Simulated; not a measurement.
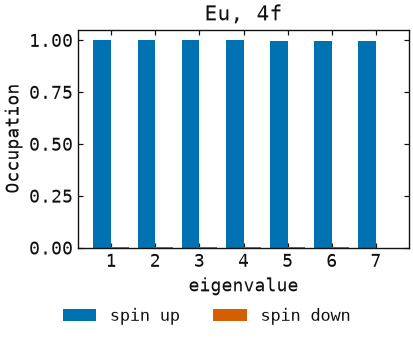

Eigenvalues of the local occupation matrix of the f shell (Löwdin-orthogonalised atomic projectors).

The material is BaEuS₂, space group P4/mmm (No. 123), 4 atoms in the cell, BaEuS2 type.

DFT PBEsol+U, scalar-relativistic, plane waves, PAW, Ueff = 6 eV on Eu f, spin-polarised, 3×3×3 k mesh, Gaussian smearing of 0.05 eV.

Q: What configuration do these occupations show?

A: Counting eigenvalues over 0.6 as filled, Eu has 7 filled f states (f⁷), 7 up and 0 down; the eigenvalues sum to 7.0.

The k mesh is coarse for this system. Spin-orbit coupling is left out, which matters for Eu. Open shells can settle in several states, and this one need not be the lowest.

Run time: a run of the PBEsol+U single point behind this (4 atoms in its input) took 3.4 s of wall time on 4 threads of Arm Neoverse V2, with a peak memory of 0.46 GiB. The host was shared, so the time is rough. The program was a development build.
